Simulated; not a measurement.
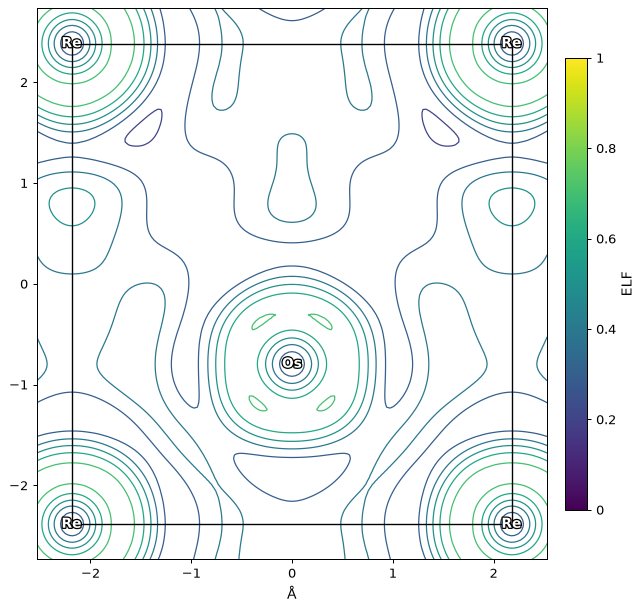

*ReOs. Electron localisation function on the (110) plane of the conventional cell.*

Space group P-6m2; a structure from a database of computed crystals, not necessarily the ambient phase; computed without spin polarisation.

Theory: DFT, r2SCAN, PAW with the program's default frozen-core files, scalar-relativistic; relaxation of cell and atoms.

Core electrons are frozen (PAW), and the valence fields are smoothed inside the atomic spheres.

Input file:

```
crystal:
  lattice:
    - [2.75733035273, 0.0, 0.0]
    - [-1.37866517636, 2.38791813209, 0.0]
    - [0.0, 0.0, 4.38242818]
  atoms:
    - { symbol: Re, position: [0.666666666667, 0.333333333333, 0.5] }
    - { symbol: Os, position: [0.0, 0.0, 0.0] }
kpoints:
  mp_grid: { grid: [14, 14, 8] }
scf:
  occupations: { method: fermi_dirac, width: 0.05 }
hamiltonian:
  xc: r2scan
  pseudopotentials: { kind: paw }
relax:
  f_tol: 0.002
  max_steps: 80
  cell: {}
output:
  forces: true
  stress: true
  write_density: true
  write_potential: true
  elf: true
  volumetric_format: npy
```

Command:

```sh
dft run input.yaml --threads 1 --pin off --max-ram 3072MiB --backend cpu --events-out ev --progress --plain --runs-dir out
```

Below, planes, directions and counts refer to the conventional cell (a = 2.75 Å, b = 2.75 Å, c = 4.36 Å, α = 90.00°, β = 90.00°, γ = 120.00°).

The fields are those of the relaxed geometry.

Interpret the plot.

Atoms in the plane: Re and Os.
Re–Os (2.70 Å): the ELF is about 0.40 at the midpoint.
The features right at Re and Os lie inside the PAW spheres, where the map follows smoothed inner orbitals and isn't to be read closely.

Does the calculation give a band gap?

It is metallic or semimetallic at this level of theory: no gap opens.

Time and hardware: the r2SCAN relaxation behind this (2 atoms in its input) took 72 s of wall time on one thread of Arm Neoverse V1, with a peak memory of 0.48 GiB. The host was shared, so the time is rough. The program was a development build.
